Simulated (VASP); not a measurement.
# YVO4 (Wakefieldite-(Y)): what each functional gives, and what it costs

Which functional reproduces the measured band gap of YVO4 (Wakefieldite-(Y)), and what does it cost? The levels: LDA, PBEsol, r2SCAN, TB-mBJ, BLYP, SCAN and HSE06. The start is a cell from a database of measured crystal structures.

Calculated with VASP 6.6.1; LDA, spin-polarised from a ferromagnetic start; plane waves and PAW (Y_sv, V_sv, O), in the first sound run; inputs show where later runs differ.

**What experiment says.**

“The electronic structure of zircon-type orthovanadates: Effects of high-pressure and cation substitution” (2012, arxiv:1201.5248) reports for YVO4, zircon, by optical absorption and reflectance (flux-grown single crystal): band gap (direct gap at ambient pressure) 3.8 eV [experimental value restated in the paper's theory part; optical absorption edge].

**1. The starting structure**

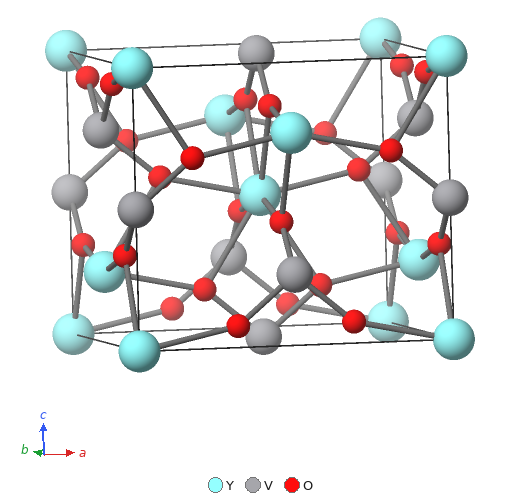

The cell as given, slightly off an axis (yttrium teal, vanadium grey, oxygen red). This picture shows the conventional cell, with its axes. Some periodic images of atoms are drawn too.

Coordinates:

```cif
data_structure
_symmetry_space_group_name_H-M 'P 1'
_symmetry_Int_Tables_number 1
_cell_length_a 5.9350
_cell_length_b 5.9350
_cell_length_c 5.9350
_cell_angle_alpha 106.304
_cell_angle_beta 106.304
_cell_angle_gamma 116.009
_cell_volume 159.34
loop_
_atom_site_label
_atom_site_type_symbol
_atom_site_fract_x
_atom_site_fract_y
_atom_site_fract_z
_atom_site_occupancy
Y1 Y 0.75000 0.25000 0.50000 1
Y2 Y 0.00000 0.00000 0.00000 1
V3 V 0.50000 0.50000 0.00000 1
V4 V 0.25000 0.75000 0.50000 1
O5 O 0.51000 0.32580 0.18420 1
O6 O 0.07580 0.39160 0.31580 1
O7 O 0.14160 0.32580 0.81580 1
O8 O 0.07580 0.76000 0.68420 1
O9 O 0.24000 0.92420 0.31580 1
O10 O 0.67420 0.49000 0.81580 1
O11 O 0.60840 0.92420 0.68420 1
O12 O 0.67420 0.85840 0.18420 1
```

**2. Bands with LDA**

The mesh alone shows little of the dispersion and can miss band extrema, so KPOINTS_OPT adds a path through the symmetry points after the self-consistent cycle. LDA, the lowest rung, knows the local density alone.

File INCAR:

```
SYSTEM = YVO4
PREC = Accurate
ENCUT = 520
EDIFF = 1E-06
NELM = 100
ISMEAR = 0
SIGMA = 0.02
LREAL = .FALSE.
ALGO = Normal
GGA = CA
NBANDS = 85
ISPIN = 2
MAGMOM = 0 0 2 2 0 0 0 0 0 0 0 0
LASPH = .TRUE.
LMAXMIX = 4
LORBIT = 11
LWAVE = .FALSE.
LCHARG = .FALSE.
KPAR = 2
NCORE = 4
```

File POSCAR:

```
YVO4
1.0
   -3.5591500000      3.5591500000      3.1446500000
    3.5591500000     -3.5591500000      3.1446500000
    3.5591500000      3.5591500000     -3.1446500000
Y V O
2 2 8
Direct
    0.7500000000      0.2500000000      0.5000000000
    0.0000000000      0.0000000000      0.0000000000
    0.5000000000      0.5000000000      0.0000000000
    0.2500000000      0.7500000000      0.5000000000
    0.5100000000      0.3258000000      0.1842000000
    0.0758000000      0.3916000000      0.3158000000
    0.1416000000      0.3258000000      0.8158000000
    0.0758000000      0.7600000000      0.6842000000
    0.2400000000      0.9242000000      0.3158000000
    0.6742000000      0.4900000000      0.8158000000
    0.6084000000      0.9242000000      0.6842000000
    0.6742000000      0.8584000000      0.1842000000
```

File KPOINTS:

```
Automatic mesh
0
Gamma
3 3 3
0 0 0
```

File KPOINTS_OPT:

```
Line mode
12
Line-mode
Reciprocal
  0.00000000   0.00000000   0.00000000 GAMMA
  0.00000000   0.00000000   0.50000000 X

  0.00000000   0.00000000   0.50000000 X
 -0.50000000   0.50000000   0.50000000 M

 -0.50000000   0.50000000   0.50000000 M
  0.00000000   0.00000000   0.00000000 GAMMA

  0.00000000   0.00000000   0.00000000 GAMMA
  0.44516056   0.44516056  -0.44516056 Z

  0.44516056   0.44516056  -0.44516056 Z
  0.25000000   0.25000000   0.25000000 P

  0.25000000   0.25000000   0.25000000 P
  0.00000000   0.50000000   0.00000000 N

  0.00000000   0.50000000   0.00000000 N
 -0.44516056   0.55483944   0.44516056 Z1

 -0.44516056   0.55483944   0.44516056 Z1
 -0.50000000   0.50000000   0.50000000 M

  0.00000000   0.00000000   0.50000000 X
  0.25000000   0.25000000   0.25000000 P
```

The projector-augmented-wave data sets are Y_sv, V_sv and O (PBE family, release 64).

Started as:

```console
> mpirun -np 8 vasp_std
```

The program printed:

```text
[banner, memory and clock lines left out]
running    8 mpi-ranks, on    1 nodes
 distrk:  each k-point on    4 cores,    2 groups
 distr:  one band on    4 cores,    1 groups

 POSCAR found type information on POSCAR Y V O
 POSCAR found :  3 types and      12 ions
|                                                                             |
|               ----> ADVICE to this user running VASP <----                  |
|                                                                             |
|     You enforced a specific xc type in the INCAR file but a different       |
|     [... a line on the potential file left out ...]
|     I HOPE YOU KNOW WHAT YOU ARE DOING!                                     |
|                                                                             |

 LDA part: xc-table for (Slater(with rela. corr.)+CA(PZ))
 , standard interpolation
 POSCAR, INCAR and KPOINTS ok, starting setup
 FFT: planning ... GRIDC
 FFT: planning ... GRID_SOFT
 FFT: planning ... GRID
 WAVECAR not read
 entering main loop
       N       E                     dE             d eps       ncg     rms          rms(c)
DAV:   1     0.927725668418E+03    0.92773E+03   -0.50369E+04  2048   0.116E+03
DAV:   2    -0.680153122522E+02   -0.99574E+03   -0.93255E+03  2196   0.358E+02
DAV:   3    -0.140718950808E+03   -0.72704E+02   -0.71562E+02  2448   0.104E+02
DAV:   4    -0.143143492022E+03   -0.24245E+01   -0.23989E+01  3040   0.146E+01
DAV:   5    -0.143194114456E+03   -0.50622E-01   -0.50603E-01  2361   0.188E+00    0.899E+01
DAV:   6    -0.129124706306E+03    0.14069E+02   -0.67981E+01  2462   0.635E+01    0.485E+01
DAV:   7    -0.123446759969E+03    0.56779E+01   -0.61168E+01  2245   0.644E+01    0.520E+01
DAV:   8    -0.118158374298E+03    0.52884E+01   -0.72157E+00  2468   0.145E+01    0.235E+01
DAV:   9    -0.116870568136E+03    0.12878E+01   -0.14016E+00  2434   0.117E+01    0.782E+00
DAV:  10    -0.116817913380E+03    0.52655E-01   -0.40586E-01  2302   0.329E+00    0.272E+00
DAV:  11    -0.116794358370E+03    0.23555E-01   -0.58308E-02  2336   0.108E+00    0.532E-01
DAV:  12    -0.116793780771E+03    0.57760E-03   -0.59868E-03  2371   0.331E-01    0.296E-01
DAV:  13    -0.116793788050E+03   -0.72788E-05   -0.30324E-04  2328   0.687E-02    0.142E-01
DAV:  14    -0.116793757305E+03    0.30745E-04   -0.74669E-05  2504   0.434E-02    0.640E-02
DAV:  15    -0.116793744319E+03    0.12986E-04   -0.97885E-06  2800   0.191E-02    0.446E-02
DAV:  16    -0.116793740844E+03    0.34743E-05   -0.83927E-06  2280   0.212E-02    0.145E-02
DAV:  17    -0.116793740422E+03    0.42188E-06   -0.41109E-06  2059   0.105E-02
   1 F= -.11679374E+03 E0= -.11679374E+03  d E =-.214942E-18  mag=     0.0000
 Start KPOINTS_OPT (optional k-point list driver)
k-point batch [1-6\108]
       N       E                     dE             ncg
DAV:   1    -0.185892073700E+04   -0.39893E+04     2040
DAV:   2    -0.763397190159E+04   -0.57751E+04     2231
DAV:   3    -0.804021327341E+04   -0.40624E+03     2400
DAV:   4    -0.805601284968E+04   -0.15800E+02     3232
DAV:   5    -0.805635711806E+04   -0.34427E+00     2312
DAV:   6    -0.805636204233E+04   -0.49243E-02     2244
DAV:   7    -0.805636215980E+04   -0.11747E-03     2320
DAV:   8    -0.805636216408E+04   -0.42878E-05     1825
DAV:   9    -0.805636216429E+04   -0.20337E-06     1624
[...]
k-point batch [103-108\108]
       N       E                     dE             ncg
DAV:   1    -0.187099193415E+04   -0.15378E+05     2064
DAV:   2    -0.764074054226E+04   -0.57697E+04     2228
DAV:   3    -0.804867950902E+04   -0.40794E+03     2472
DAV:   4    -0.806448160593E+04   -0.15802E+02     3208
DAV:   5    -0.806475381211E+04   -0.27221E+00     2178
DAV:   6    -0.806475720115E+04   -0.33890E-02     2299
DAV:   7    -0.806475728633E+04   -0.85179E-04     2250
DAV:   8    -0.806475728923E+04   -0.28981E-05     1971
DAV:   9    -0.806475728935E+04   -0.12203E-06     1500
```

The job ended after 16 min (8 MPI ranks of AMD EPYC 7571, shared host; peak memory 2.3 GiB).

The logs omit lines about the potential files and the build; timing stands in the text.

OUTCAR, selected parts (step 2):

```text
ion  position               nearest neighbor table
   1  0.750  0.250  0.500-   7 2.30  12 2.30  10 2.30   5 2.30  11 2.43   6 2.43   8 2.43   9 2.43
                             4 3.14   4 3.14   2 3.89   2 3.89   2 3.89   2 3.89
   2  0.000  0.000  0.000-   6 2.30  11 2.30   9 2.30   8 2.30   7 2.43  12 2.43   5 2.43  10 2.43
                             3 3.14   3 3.14   1 3.89   1 3.89   1 3.89   1 3.89
   3  0.500  0.500  0.000-   5 1.71  10 1.71   7 1.71  12 1.71   2 3.14   2 3.14
   4  0.250  0.750  0.500-   8 1.71   9 1.71   6 1.71  11 1.71   1 3.14   1 3.14
   5  0.510  0.326  0.184-   3 1.71   1 2.30   2 2.43
   6  0.076  0.392  0.316-   4 1.71   2 2.30   1 2.43
   7  0.142  0.326  0.816-   3 1.71   1 2.30   2 2.43
   8  0.076  0.760  0.684-   4 1.71   2 2.30   1 2.43
   9  0.240  0.924  0.316-   4 1.71   2 2.30   1 2.43
  10  0.674  0.490  0.816-   3 1.71   1 2.30   2 2.43
  11  0.608  0.924  0.684-   4 1.71   2 2.30   1 2.43
  12  0.674  0.858  0.184-   3 1.71   1 2.30   2 2.43

  LATTYP: Found a body centered tetragonal cell.
 ALAT       =     7.1183000000
 C/A-ratio  =     0.8835396092

 Subroutine GETGRP returns: Found 16 space group operations
 (whereof  8 operations were pure point group operations)

The static configuration has the point symmetry D_2d.
 The point group associated with its full space group is D_4h.

 Found      6 irreducible k-points:

   k-points           NKPTS =      6   k-points in BZ     NKDIM =      6   number of bands    NBANDS=     85

   dimension x,y,z NGX =    48 NGY =   48 NGZ =   48
   dimension x,y,z NGXF=    96 NGYF=   96 NGZF=   96

   ENCUT  =  520.0 eV  38.22 Ry    6.18 a.u.  11.04 11.04 11.04*2*pi/ulx,y,z

   NELECT =      96.0000    total number of electrons

 k-points in reciprocal lattice and weights: Automatic mesh
   0.00000000  0.00000000  0.00000000       0.037
   0.33333333  0.00000000  0.00000000       0.296
   0.33333333  0.33333333  0.00000000       0.296
  -0.33333333  0.33333333  0.00000000       0.148
  -0.33333333  0.33333333  0.33333333       0.148
  -0.33333333 -0.33333333  0.33333333       0.074

 average (electrostatic) potential at core
       1 -36.2011       2 -36.2011       3 -78.2203       4 -78.2203       5 -72.0488
       6 -72.0488       7 -72.0488       8 -72.0488       9 -72.0488      10 -72.0488
      11 -72.0488      12 -72.0488

 E-fermi :   1.1417

 spin component 1
 k-point     1 :       0.0000    0.0000    0.0000
  band No.  band energies     occupation
    ...
     44       0.6189      1.00000
     45       0.6189      1.00000
     46       0.6194      1.00000
     47       0.6194      1.00000
     48       1.0231      1.00000
     49       3.8512      0.00000
     50       4.5806      0.00000
     51       4.8090      0.00000
     52       4.8686      0.00000
     53       5.1692      0.00000
    ...

 k-point     2 :       0.3333    0.0000    0.0000
  band No.  band energies     occupation
    ...
     44       0.0807      1.00000
     45       0.3701      1.00000
     46       0.4695      1.00000
     47       0.7936      1.00000
     48       0.9425      1.00000
     49       4.3928      0.00000
     50       4.6731      0.00000
     51       4.7727      0.00000
     52       4.8296      0.00000
     53       5.6072      0.00000
    ...

 k-point     3 :       0.3333    0.3333    0.0000
  band No.  band energies     occupation
    ...
     44       0.0400      1.00000
     45       0.3638      1.00000
     46       0.4379      1.00000
     47       0.4800      1.00000
     48       0.7468      1.00000
     49       4.6885      0.00000
     50       4.7230      0.00000
     51       4.7279      0.00000
     52       4.8080      0.00000
     53       5.4347      0.00000
    ...

 k-point     4 :      -0.3333    0.3333    0.0000
  band No.  band energies     occupation
    ...
     44       0.2396      1.00000
     45       0.3111      1.00000
     46       0.4179      1.00000
     47       0.6318      1.00000
     48       0.8023      1.00000
     49       4.2883      0.00000
     50       4.6005      0.00000
     51       4.6521      0.00000
     52       4.9444      0.00000
     53       5.3741      0.00000
    ...

 k-point     5 :      -0.3333    0.3333    0.3333
  band No.  band energies     occupation
    ...
     44       0.0662      1.00000
     45       0.2527      1.00000
     46       0.3529      1.00000
     47       0.5110      1.00000
     48       0.5389      1.00000
     49       4.5899      0.00000
     50       4.6318      0.00000
     51       4.6367      0.00000
     52       4.9773      0.00000
     53       5.5743      0.00000
    ...

 k-point     6 :      -0.3333   -0.3333    0.3333
  band No.  band energies     occupation
    ...
     45       0.1002      1.00000
     46       0.6266      1.00000
     47       0.7453      1.00000
     48       0.7453      1.00000
     49       4.7068      0.00000
     50       4.7091      0.00000
     51       4.7223      0.00000
     52       4.8615      0.00000
     53       5.4447      0.00000
     54       6.0668      0.00000
    ...

  Total       -4.3516125     -4.3516125     -6.1299897      0.0000000     -0.0000000      0.0000000
  in kB      -43.7558277    -43.7558277    -61.6375597      0.0000000     -0.0000000      0.0000000
  external PRESSURE =     -49.7164050 kB  Pullay stress =       0.0000000 kB

  energy-cutoff  :      520.00
  volume of cell :      159.34
      direct lattice vectors                 reciprocal lattice vectors
    -3.559150000  3.559150000  3.144650000     0.000000000  0.140482980  0.159000207
     3.559150000 -3.559150000  3.144650000     0.140482980  0.000000000  0.159000207
     3.559150000  3.559150000 -3.144650000     0.140482980  0.140482980  0.000000000

 POSITION                                       TOTAL-FORCE (eV/Angst)
 -----------------------------------------------------------------------------------
     -0.00000      3.55915      1.57232        -0.000000      0.000000      0.000000
      0.00000      0.00000      0.00000        -0.000000      0.000000      0.000000
      0.00000      0.00000      3.14465        -0.000000      0.000000      0.000000
      3.55915     -0.00000      1.57232        -0.000000      0.000000      0.000000
      0.00000      1.31119      2.04905        -0.000000      0.030566     -0.060387
      2.24796      0.00000      0.47673        -0.030566      0.000000     -0.060387
      3.55915      2.24796     -1.09560        -0.000000     -0.030566     -0.060387
      4.87034      0.00000      0.47673         0.030566      0.000000     -0.060387
      3.55915     -1.31119      2.66792        -0.000000     -0.030566      0.060387
      2.24796      3.55915      1.09560        -0.030566      0.000000      0.060387
      3.55915      1.31119      2.66792        -0.000000      0.030566      0.060387
      1.31119     -0.00000      4.24025         0.030566      0.000000      0.060387
 -----------------------------------------------------------------------------------
    total drift:                                0.000000      0.000000     -0.000000

  FREE ENERGIE OF THE ION-ELECTRON SYSTEM (eV)
  ---------------------------------------------------
  free  energy   TOTEN  =      -116.7937404225 eV

  energy  without entropy=     -116.7937404225  energy(sigma->0) =     -116.79374042

 total charge
# of ion       s       p       d       f       tot
--------------------------------------------------
    1        2.153   6.424   0.918   0.137   9.632
    2        2.153   6.424   0.918   0.137   9.632
    3        2.422   6.471   3.340   0.000  12.233
    4        2.422   6.471   3.340   0.000  12.233
    5        1.564   3.444   0.000   0.000   5.008
    6        1.564   3.444   0.000   0.000   5.008
    7        1.564   3.444   0.000   0.000   5.008
    8        1.564   3.444   0.000   0.000   5.008
    9        1.564   3.444   0.000   0.000   5.008
   10        1.564   3.444   0.000   0.000   5.008
   11        1.564   3.444   0.000   0.000   5.008
   12        1.564   3.444   0.000   0.000   5.008
--------------------------------------------------
tot         21.664  53.343   8.517   0.274  83.797

 magnetization (x)
# of ion       s       p       d       f       tot
--------------------------------------------------
    1       -0.000   0.000   0.000   0.000   0.000
    2       -0.000   0.000   0.000   0.000   0.000
    3        0.000   0.000   0.000   0.000   0.000
    4        0.000   0.000   0.000   0.000   0.000
    5       -0.000  -0.000   0.000   0.000  -0.000
    6       -0.000  -0.000   0.000   0.000  -0.000
    7       -0.000  -0.000   0.000   0.000  -0.000
    8       -0.000  -0.000   0.000   0.000  -0.000
    9       -0.000  -0.000   0.000   0.000  -0.000
   10       -0.000  -0.000   0.000   0.000  -0.000
   11       -0.000  -0.000   0.000   0.000  -0.000
   12       -0.000  -0.000   0.000   0.000  -0.000
--------------------------------------------------
tot          0.000  -0.000   0.000   0.000   0.000

[... 6 further parts left out ...]
```

The moments of the start collapse, so the state is non-magnetic; other starts or orders were not tried. The PAW data sets were made with PBE, though LDA sets exist; this is a small mismatch. At this level the cell is under a tension of 5.0 GPa, so at these settings it is away from equilibrium.

Numbers from this step:

```
electronic cycles                 : 17
electrons                         : 96
bands                             : 85
irreducible k-points              : 6
symmetry operations               : 16
free energy (TOTEN)               : -116.7937 eV
Fermi energy                      : 1.142 eV
pressure                          : -4.972 GPa
metallic                          : no
least gap on mesh and path        : 2.828 eV
least direct gap on mesh and path : 2.828 eV
valence top at k                  : 0.04047, 0.04047, -0.04047
conduction bottom at k            : 0, 0, 0
least direct gap at k             : 0, 0, 0
```

Both spin channels agree. Electronic bands along the path, in eV, zero at the valence-band top; v1 is the highest filled band, c1 the lowest empty one:

```
    point     v4     v3     v2     v1    c1    c2    c3    c4
        Γ  -0.40  -0.40  -0.40   0.00  2.83  3.56  3.79  3.85
        X  -0.79  -0.79  -0.37  -0.37  3.54  3.54  3.72  3.72
        M  -0.82  -0.82  -0.57  -0.57  3.60  3.60  3.91  3.91
        Γ  -0.40  -0.40  -0.40   0.00  2.83  3.56  3.79  3.85
        Z  -0.86  -0.86  -0.49  -0.49  3.60  3.63  3.83  3.95
        P  -0.88  -0.88  -0.32  -0.32  3.72  3.72  3.76  3.76
        N  -0.88  -0.78  -0.16  -0.15  3.61  3.71  3.72  3.75
       Z1  -0.86  -0.86  -0.49  -0.49  3.60  3.63  3.83  3.95
        M  -0.82  -0.82  -0.57  -0.57  3.60  3.60  3.91  3.91
jump to X  -0.79  -0.79  -0.37  -0.37  3.54  3.54  3.72  3.72
        P  -0.88  -0.88  -0.32  -0.32  3.72  3.72  3.76  3.76
```

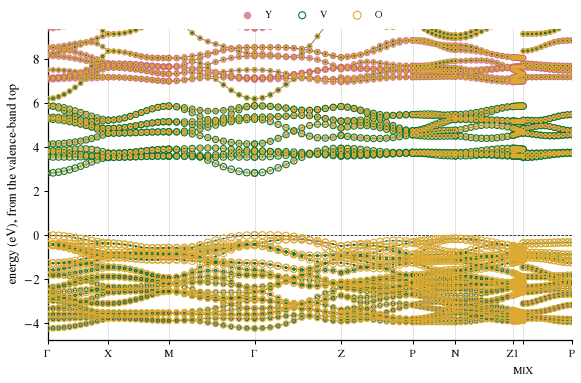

Electronic bands along the path; dots are coloured as in the legend, and their area grows with the weight.

The spin moment in the PAW sphere vanishes on all atoms.

Force by atom:

| atom | x (eV/Å) | y (eV/Å) | z (eV/Å) | size |
| --- | --- | --- | --- | --- |
| Y1 | 0.0000 | 0.0000 | 0.0000 | 0.0000 |
| Y2 | 0.0000 | 0.0000 | 0.0000 | 0.0000 |
| V3 | 0.0000 | 0.0000 | 0.0000 | 0.0000 |
| V4 | 0.0000 | 0.0000 | 0.0000 | 0.0000 |
| O5 | 0.0000 | 0.0306 | -0.0604 | 0.0677 |
| O6 | -0.0306 | 0.0000 | -0.0604 | 0.0677 |
| O7 | 0.0000 | -0.0306 | -0.0604 | 0.0677 |
| O8 | 0.0306 | 0.0000 | -0.0604 | 0.0677 |
| O9 | 0.0000 | -0.0306 | 0.0604 | 0.0677 |
| O10 | -0.0306 | 0.0000 | 0.0604 | 0.0677 |
| O11 | 0.0000 | 0.0306 | 0.0604 | 0.0677 |
| O12 | 0.0306 | 0.0000 | 0.0604 | 0.0677 |

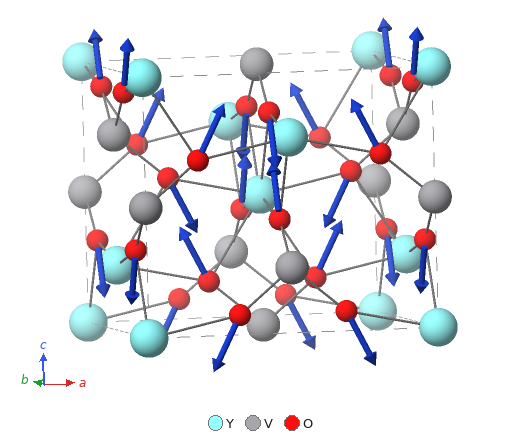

Force as arrows, the longest 0.0677 eV/Å. Some periodic images of atoms are drawn too.

The gap is 2.83 eV, direct. The direct gap lies -0.97 eV from the measured 3.80 eV.

(Continued in part 2 of 5.)

[Lines on the potential files, build, host, timing and source positions are cut from VASP's logs without a mark.]

[Logs are printed without paths, hosts, clocks, repeated set-up lines and the standing remarks that a program may print on its own settings, such as how far it seeks lower states.]

[Hosts, paths, dates, database ids (printed as entryN), source tags and the programs' standing remarks are cut or masked in the printed files.]

[A measured line is paired with the nearest computed mode of its activity, which favours agreement.]

[In band tables of VASP the shares of atoms and orbitals are scaled to a sum of 1 inside the atoms' spheres.]
